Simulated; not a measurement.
# Polarisability and absorbance of two-dimensional MgVBrClO (model structure), part 2 of 2

Wanted: the polarisability per area and the absorbance of a MgVBrClO (model structure) sheet. The structure is a model built here, which may or may not match a known phase.

DFT, PBE+U, plane-wave PAW, default files, scalar-relativistic, independent-particle optical response without local fields.

So far: The structure; Relaxation.

## 3. Ground state and bands

The self-consistent density comes first; it also tells whether there is a gap, which decides the occupations and the need for a Drude term.

This step: DFT, PBE+U, plane-wave PAW, default files, scalar-relativistic, ground state.

input.yaml

```yaml
crystal:
  lattice:
    - [4.320830265, 0.0, 0.0]
    - [0.0, 3.9467557044, 0.0]
    - [0.0, 0.0, 30.5659303531]
  atoms:
    - { symbol: Br, position: [0.4993136044, 0.5, 0.374396078] }
    - { symbol: V, position: [0.4995161888, 0.0, 0.3154218914], spin: 2.0 }
    - { symbol: Cl, position: [0.4995048208, 0.5, 0.2608767001] }
    - { symbol: Mg, position: [-0.0004413998, 0.5, 0.3112118829] }
    - { symbol: O, position: [-0.0005327242, 0.0, 0.3121007681] }
  periodic: [true, true, false]
magnetization:
  spin_polarized: true
kpoints:
  mp_grid: { grid: [6, 7, 1] }
  band_path:
    path:
      - [0.0, 0.0, 0.0]
      - [-0.5, 0.0, 0.0]
      - [-0.5, -0.5, 0.0]
      - [0.0, -0.5, 0.0]
      - [0.0, 0.0, 0.0]
      - [-0.5, -0.5, 0.0]
    npoints: 12
scf:
  occupations: { method: fermi_dirac, width: 0.05 }
  n_extra_bands: 9
hamiltonian:
  xc: pbe
  pseudopotentials: { kind: paw }
  hubbard: [{ species: V, l: d, u_eff: 3.25 }]
output:
  forces: true
  stress: true
  populations: true
  write_bands: true
  write_density: true
  write_potential: true
  elf: true
  volumetric_format: npy
```

Run with:

```sh
$ dft run input.yaml --threads 4 --pin off --max-ram 8192MiB --backend cpu --events-out ev --progress --plain --runs-dir out
```

Numbers of over 12 decimals in the logs are rounded to 6 here.

The log of the run:

```text
[...]
Crystal: 5 atoms, lattice volume = 521.249 Å³
Basis set: ecut = 420 eV, 10169 PW (Γ), exchange–correlation on 60×54×432 points (8 copies of the dense FFT grid, shifted against one another)
Bands: 31, of which v1, the nominal top of the filled ones, is band 22 counted from 1 (21 counted from 0)
Symmetry: 2 space group operations
[...]
k-points: 16 of 42 (time reversal used)
[...]
Starting moments: Σ|m| = 2 μB on 1 of 5 sites
[...]
SCF iter   1: F=—  HF=-9270.728197 eV  |F-HF|=—  |Δ(HF+E_count)|=         —  Δρ=2.54e-2 (↑2.54e-2 ↓2.06e-2)  dr2=1.01e1  dr2_m=7.07e-1  M=3.000 μB ∫|m|=3.206 μB  β_m=1.00  ethr=3.10e-3  ⟨swp⟩=18.5  Hψ=8412  notcnv=0  defer=15
[...]
SCF iter   8: F=—  HF=-9270.075879 eV  |F-HF|=—  |Δ(HF+E_count)|=   1.90e-2  Δρ=1.35e-4 (↑1.28e-4 ↓1.35e-4)  dr2=3.17e-5  dr2_m=7.64e-5  M=3.000 μB ∫|m|=3.157 μB  β_m=0.30  ethr=4.77e-7  ⟨swp⟩=3.0  Hψ=1931  notcnv=0  defer=95
[...]
spin-set hold released at iteration 8 (settled: charge residual and site-moment steps within their bounds): the magnetisation degrees of freedom join the quasi-Newton model from the next iteration; the mixer history was flushed
SCF iter   9: F=—  HF=-9270.085631 eV  |F-HF|=—  |Δ(HF+E_count)|=   9.75e-3  Δρ=1.57e-4 (↑1.57e-4 ↓9.08e-5)  dr2=2.47e-5  dr2_m=7.22e-5  M=3.000 μB ∫|m|=3.152 μB  β_m=0.65  ethr=7.36e-8  ⟨swp⟩=3.1  Hψ=1841  notcnv=0  defer=95
[...]
SCF iter  16: F=-9270.096067 eV  HF=-9270.096067 eV  |F-HF|=7.33e-10  |Δ(HF+E_count)|=   1.92e-8  Δρ=5.96e-7 (↑5.96e-7 ↓1.94e-7)  dr2=1.47e-9  dr2_m=5.91e-10  M=3.000 μB ∫|m|=3.134 μB  ethr=2.24e-11  ⟨swp⟩=9.7  Hψ=6781  notcnv=0
SCF 1 converged in 16 iterations: F = -9270.096067 eV  dr2 = 1.47e-9
[...]
WARN: The output density's exchange-correlation potential varies sharply where the density is thin. Do not read a vacuum level from v_tot or v_xc, or from such a field of the output density. On a cell that repeats whose density bears no net charge and no dipole along the vacuum's axis use v_es (v_loc + v_h of the components); under efield.dipole_correction with no amplitude use v_es + v_field, which holds any externa [...]
NSCF: frozen V_eff on 61 k-points
SCF converged after 16 iterations
an eigenvalue changed by more than its tolerance at an iteration that met the thresholds in force, so the SCF went on 1 time: the last check found none over its tolerance
Magnetization: 3.0000 μB (23.0000 up, 20.0000 down)
Absolute magnetization: 3.1339 μB (∫|ρ↑−ρ↓|, with the PAW one-centre terms)
[...]
Per-site moments (μB) at R_I (Å): [(-0.011000, 1.102509), (2.249236, 0.892067), (-0.00238149, 1.065645), (0.00215647, 0.814096), (0.031483, 0.814096)]
Free energy (F): -9270.096067 eV
[...]
Internal energy: -9270.096067 eV  (E = F + TS)
E sigma→0 (E₀):  -9270.096067 eV
Fermi energy:    -3.838596 eV
[...]
--- Forces (eV/Å), atoms counted from 1 ---
  atom   1  Br     0.00098760    -0.00000000    -0.01419202
  atom   2  V     -0.00124958     0.00000000    -0.01531621
  atom   3  Cl     0.00019275    -0.00000000     0.01939634
  atom   4  Mg    -0.00106747     0.00000000    -0.00387918
  atom   5  O      0.00114203    -0.00000000     0.01399985
  max |Σ_I F_I| component: 8.77e-6 eV/Å
--- 2D stress c σ (N/m, compression-positive) ---
        0.002272       0.000000       0.000000
        0.000000      -0.002354       0.000000
        0.000000       0.000000       0.000000
  P = ½ c Tr σ = -0.0000 N/m
--- Band table (eV; the first three rows and the last of 32) ---
  k-point 0 ↑: bands = [... 18 lower, -7.5392, -7.3267, -7.0836, -6.6990, -6.0877, -2.4983, -2.3399, -2.2919, ... 5 higher]
  k-point 1 ↑: bands = [... 18 lower, -7.7759, -7.1912, -6.8724, -6.5540, -6.1739, -2.4735, -2.3472, -2.0539, ... 5 higher]
  k-point 2 ↑: bands = [... 18 lower, -8.0984, -7.0399, -6.6496, -6.5455, -6.3528, -2.5440, -2.2472, -1.2701, ... 5 higher]
  k-point 15 ↓: bands = [... 18 lower, -7.8730, -7.4614, -1.0857, -1.0307, -0.9687, -0.2351, 0.0019, 0.2119, ... 5 higher]
  the weakly bound empty levels are not read free of the cell's end (hubbard_term)
Occupation matrices written to <dir>
--- Löwdin populations: 5 sites ---
  site symbol       q [e]    m [muB]
     0     Br      7.4169    -0.0202
     1      V     12.1000     2.9579
     2     Cl      7.5051    -0.0104
     3     Mg      8.4554     0.0008
     4      O      7.2264     0.0344
  spilling = 0.006888 (of n_electrons = 43.000000)
```

Run time: 51 s. Hardware: 4 threads of Arm Neoverse V2, shared host; peak memory 1.8 GiB.

In the SCF lines HF is the Harris–Foulkes energy and dr2 the Hartree energy of the density residual, in eV; the loop may stop once dr2 is under the threshold and the program's other checks hold. Hψ counts applications of the Hamiltonian.

Read-outs, printed or worked out from the files:

```
free energy            : -9270.0961 eV
Fermi energy           : -3.839 eV
gap by band count      : 2.565 eV
magnetization          : 3.000 μB
absolute magnetization : 3.134 μB
site moments           : -0.01100, 2.249, -0.002381, 0.002156, 0.03148 μB
electrons              : 43
symmetry operations    : 2
gap on the k-mesh      : 2.565 eV
gap on the path        : 2.553 eV
```

There is a gap, 2.55 eV on the path, so no carriers' term is needed. The cell is left with forces up to 0.02 eV/Å after its relaxation.

Both spins together. The electronic bands at the labelled points (eV, zero at the Fermi level; v1 is the highest filled band, c1 the lowest empty one):

| point | v4 | v3 | v2 | v1 | c1 | c2 | c3 | c4 |
| --- | --- | --- | --- | --- | --- | --- | --- | --- |
| Γ | -3.40 | -3.25 | -2.86 | -2.25 | 1.34 | 1.49 | 1.50 | 1.55 |
| X | -2.94 | -2.80 | -1.77 | -1.27 | 1.56 | 2.00 | 2.26 | 2.63 |
| S | -3.68 | -2.92 | -1.88 | -1.27 | 1.50 | 2.33 | 2.73 | 2.85 |
| Y | -3.05 | -2.92 | -2.88 | -2.48 | 1.47 | 1.61 | 2.19 | 2.59 |
| Γ | -3.40 | -3.25 | -2.86 | -2.25 | 1.34 | 1.49 | 1.50 | 1.55 |
| S | -3.68 | -2.92 | -1.88 | -1.27 | 1.50 | 2.33 | 2.73 | 2.85 |

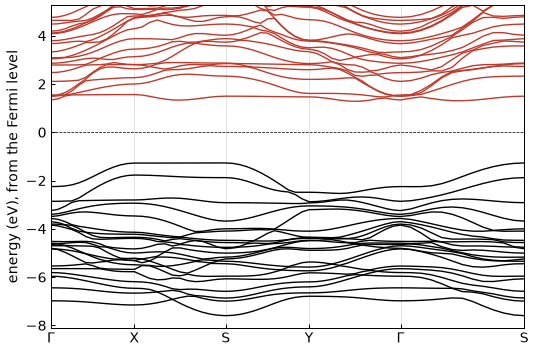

Electronic bands along the path; lines of filled and empty bands in two colours.

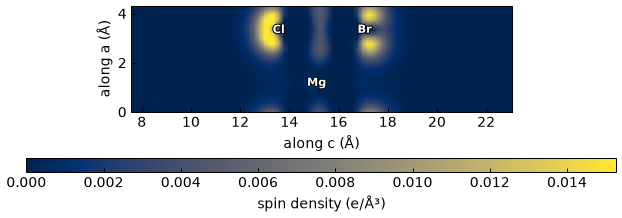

Spin density in the ca plane at fractional y = 0.500, with atoms of Br and Cl and Mg within 0.2 Å of it. The map starts off the cell's origin, so that atoms lie inside it. The far vacuum is left out of the map.

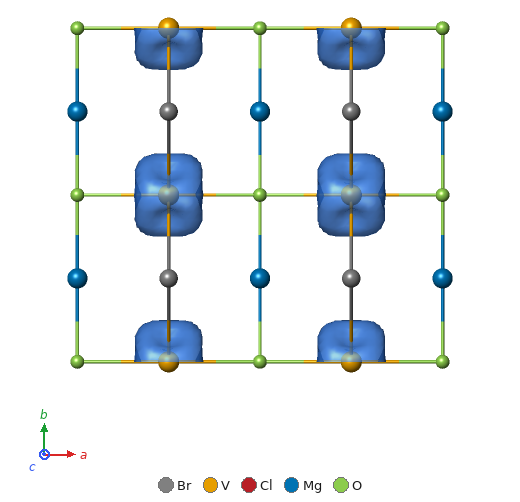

Surface of spin density = 0.17 e/Å³, which holds about 70 % of the integral of its size. 2×2×1 cells are drawn. Cl lies hidden behind other atoms in this view.

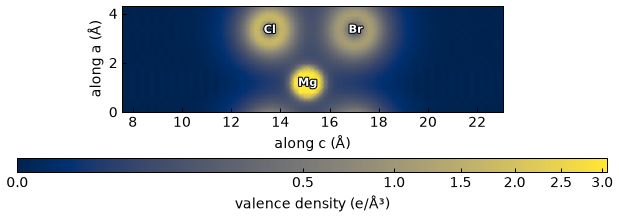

Valence density in the ca plane at fractional y = 0.500, with atoms of Br and Cl and Mg within 0.2 Å of it. It is the smooth field of the valence electrons, not physical close to the nuclei. The map starts off the cell's origin, so that atoms lie inside it. The colour scale is stretched toward low values. The far vacuum is left out of the map.

## 4. Spectrum

With the density converged, the vertical transitions are summed over the zone.

This step: DFT, PBE+U, plane-wave PAW, default files, scalar-relativistic, independent-particle optical response without local fields.

input.yaml, the sections that differ from step 3:

```yaml
kpoints:
  mp_grid: { grid: [6, 7, 1] }
scf:
  occupations: { method: gaussian, width: 0.02 }
output:
  optics:
    e_range: [0, 12]
    de: 0.05
    sigma: 0.1
    nscf_kmesh: { grid: [10, 10, 1] }
    bands: { spectra_wanted_up_to: 12 }
# crystal, magnetization, hamiltonian: as in step 3
```

The log of the run:

```text
[...]
Crystal: 5 atoms, lattice volume = 521.249 Å³
Basis set: ecut = 420 eV, 10169 PW (Γ)
Bands: 28, of which v1, the nominal top of the filled ones, is band 22 counted from 1 (21 counted from 0)
Symmetry: 2 space group operations
[...]
k-points: 16 of 42 (time reversal used)
[...]
Starting moments: Σ|m| = 2 μB on 1 of 5 sites
[...]
SCF iter   1: F=—  HF=-9270.727168 eV  |F-HF|=—  |Δ(HF+E_count)|=         —  Δρ=2.54e-2 (↑2.54e-2 ↓2.06e-2)  dr2=1.01e1  dr2_m=7.13e-1  M=3.000 μB ∫|m|=3.208 μB  β_m=1.00  ethr=3.10e-3  ⟨swp⟩=19.4  Hψ=7248  notcnv=0
[...]
SCF iter  18: F=-9270.096818 eV  HF=-9270.096818 eV  |F-HF|=2.91e-11  |Δ(HF+E_count)|=  3.09e-11  Δρ=3.10e-8 (↑3.10e-8 ↓1.82e-8)  dr2=3.35e-12  dr2_m=2.33e-12  M=3.000 μB ∫|m|=3.134 μB  ethr=1.00e-12  ⟨swp⟩=17.5  Hψ=4940  notcnv=0
SCF 1 converged in 18 iterations: F = -9270.096818 eV  dr2 = 3.35e-12
[...]
output.optics: what the bands over the 84 summed would add to eps1, eps2 and the energy-loss function is held between a lower and an upper bound (8 Lanczos steps). eps1, eps2 and their loss function (loss_summed_bands) are given on every row as the summed bands alone make them. Along an axis, on a row where the two bounds hold the loss function to about 1 % of the greater of itself and 0.5 % of |1/eps|, its cell (loss_completed) is given, with the completed eps1 and eps2 that it is formed of (a cell that is left empty reads nan in the table and null in the record). The two bounds hold it so along every axis on all 241 rows up to 12.000 eV. [rest of the remark cut]
SCF converged after 18 iterations
Magnetization: 3.0000 μB (23.0000 up, 20.0000 down)
Absolute magnetization: 3.1339 μB (∫|ρ↑−ρ↓|, with the PAW one-centre terms)
[...]
Per-site moments (μB) at R_I (Å): [(-0.011002, 1.102509), (2.249264, 0.892067), (-0.00238303, 1.065645), (0.00215635, 0.814096), (0.031493, 0.814096)]
Free energy (F): -9270.096818 eV
[...]
Internal energy: -9270.096818 eV  (E = F + TS)
E sigma→0 (E₀):  -9270.096818 eV
Fermi energy:    -3.826656 eV
[...]
--- Band table (eV; the first three rows and the last of 32) ---
  k-point 0 ↑: bands = [... 18 lower, -7.5391, -7.3265, -7.0836, -6.6991, -6.0877, -2.4978, -2.3392, -2.2920, ... 2 higher]
  k-point 1 ↑: bands = [... 18 lower, -7.7758, -7.1910, -6.8725, -6.5540, -6.1740, -2.4737, -2.3462, -2.0536, ... 2 higher]
  k-point 2 ↑: bands = [... 18 lower, -8.0983, -7.0397, -6.6496, -6.5455, -6.3529, -2.5442, -2.2462, -1.2699, ... 2 higher]
  k-point 15 ↓: bands = [... 18 lower, -7.8728, -7.4612, -1.0855, -1.0308, -0.9686, -0.2350, 0.0022, 0.2120, ... 2 higher]
  the weakly bound empty levels are not read free of the cell's end (hubbard_term)
Occupation matrices written to <dir>
```

It took 4.5 min on 4 threads; peak memory 3.3 GiB; 16 min of CPU time.

Read-outs, printed or worked out from the files:

```
site moments                                          : -0.01100, 2.249, -0.002383, 0.002156, 0.03149 μB
static polarisability along x                         : 1.300 Å
onset (0.5 % absorbance, or the direct gap if higher) : 4.484 eV
strongest absorbance peak                             : 11.07 eV
peak absorbance                                       : 13.29 %
least direct gap on the mesh                          : 2.619 eV
bands summed                                          : 84
spectra valid up to                                   : 17.16 eV
program's estimate of the k-sum error in Im epsilon   : 0.05 %
electrons in the f-sum                                : 22.11
```

The absorbance of the free sheet has structure finer than the step of the table below, so its rows give means over 0.5 eV, whole bins alone (the curve runs from 0 to 12 eV). Peaks (eV: height): E ∥ x 6.40: 11.0, 8.15: 11.5, 8.80: 11.6, 9.85: 11.6, 11.05: 13.3; E ∥ y 5.95: 8.63, 7.10: 12.7, 8.20: 13.8, 11.20: 12.0.

Table of absorbance of the free sheet by photon energy; means over each step:

| photon energy (eV) | E ∥ x (%) | E ∥ y (%) |
| --- | --- | --- |
| 2.0 | 0 | 0 |
| 2.5 | 0.0105 | 0.00323 |
| 3.0 | 0.0152 | 0.0380 |
| 3.5 | 0.135 | 0.0652 |
| 4.0 | 0.360 | 0.169 |
| 4.5 | 0.359 | 1.34 |
| 5.0 | 1.42 | 1.45 |
| 5.5 | 3.84 | 3.08 |
| 6.0 | 6.26 | 7.47 |
| 6.5 | 9.59 | 6.31 |
| 7.0 | 6.70 | 11.0 |
| 7.5 | 7.11 | 9.38 |
| 8.0 | 10.1 | 12.0 |
| 8.5 | 9.45 | 10.9 |
| 9.0 | 10.3 | 9.58 |
| 9.5 | 9.92 | 8.77 |
| 10.0 | 10.6 | 8.82 |
| 10.5 | 10.3 | 9.28 |
| 11.0 | 12.3 | 11.6 |
| 11.5 | 9.72 | 10.3 |

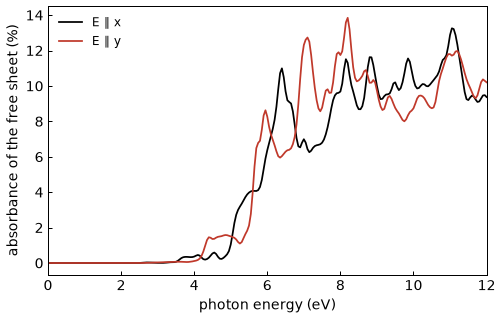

Absorbance of the free sheet against photon energy.

The Im polarisability per area has structure finer than the step of the table below, so its rows give means over 1 eV, whole bins alone (the curve runs from 0 to 12 eV). Peaks (eV: height): E ∥ x 6.4: 3.05, 8.2: 2.52, 8.8: 2.36, 11.1: 2.18; E ∥ y 6.0: 2.50, 7.1: 3.25, 8.2: 3.10, 10.9: 1.93.

The Im polarisability per area by photon energy; means over each step:

| photon energy (eV) | E ∥ x (Å) | E ∥ y (Å) |
| --- | --- | --- |
| 2 | 6.2e-5 | 5.8e-6 |
| 3 | 0.0121 | 0.0181 |
| 4 | 0.122 | 0.152 |
| 5 | 0.534 | 0.469 |
| 6 | 1.88 | 1.80 |
| 7 | 1.77 | 2.35 |
| 8 | 2.03 | 2.48 |
| 9 | 1.93 | 1.90 |
| 10 | 1.81 | 1.51 |
| 11 | 1.84 | 1.76 |

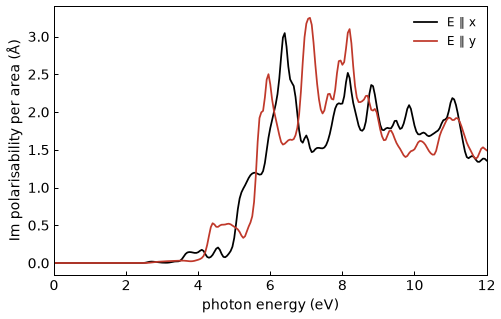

Im polarisability per area, plotted against photon energy.

Table of Re polarisability per area by photon energy:

| photon energy (eV) | E ∥ x (Å) | E ∥ y (Å) |
| --- | --- | --- |
| 0 | 1.30 | 1.34 |
| 1 | 1.32 | 1.37 |
| 2 | 1.39 | 1.44 |
| 3 | 1.54 | 1.60 |
| 4 | 1.79 | 1.98 |
| 5 | 2.71 | 2.12 |
| 6 | 2.63 | 1.84 |
| 7 | 0.951 | 1.95 |
| 8 | 1.15 | 0.847 |
| 9 | 0.126 | -0.274 |
| 10 | -0.0680 | 0.117 |
| 11 | -0.0468 | -0.132 |
| 12 | -0.428 | -0.531 |

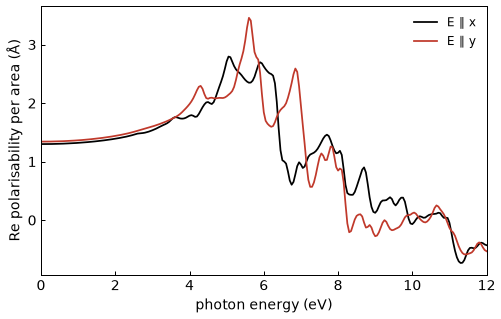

Re polarisability per area against photon energy.

## 5. What came out

```yaml
gap_on_the_path: 2.55 eV
static_polarisability_along_x: 1.30 Å
onset_0p5_absorbance_or_the_direct_gap_if_higher: 4.48 eV
strongest_absorbance_peak: 11.1 eV
peak_absorbance: 13.3 %
```

What this shows: At this level (PBE+U, independent particles) the MgVBrClO sheet has a static in-plane polarisability of 1.30 Å and absorbs 0.0 % of green light at normal incidence (E ∥ x). The absorbance passes 0.5 % only at 4.48 eV, 1.86 eV above the least direct gap: the lowest transitions are weak or forbidden for this polarisation, or few states take part. In the base run the highest peak of the absorbance is 13.3 % of normally incident light, at 11.07 eV (E ∥ x, up to 12 eV). Excitons and phonon-assisted transitions are missing, and so are local fields. In the base run ε includes the program's bounded estimate of what the bands above those summed add. The magnetic state comes from one start and need not be the lowest. In the base run the cell is 30.6 Å high, and the in-plane polarisability is (ε − 1) times that height over 4π; a run in another cell uses its own height. Besides steps told in other documents, this task had 1 step that ran out of time; those not told in a step above aren't shown.

[Logs are printed without paths, hosts, clocks, repeated set-up lines and the standing remarks that a program may print on its own settings, such as how far it seeks lower states.]

[Hosts, paths, dates, database ids (printed as entryN), source tags and the programs' standing remarks are cut or masked in the printed files.]
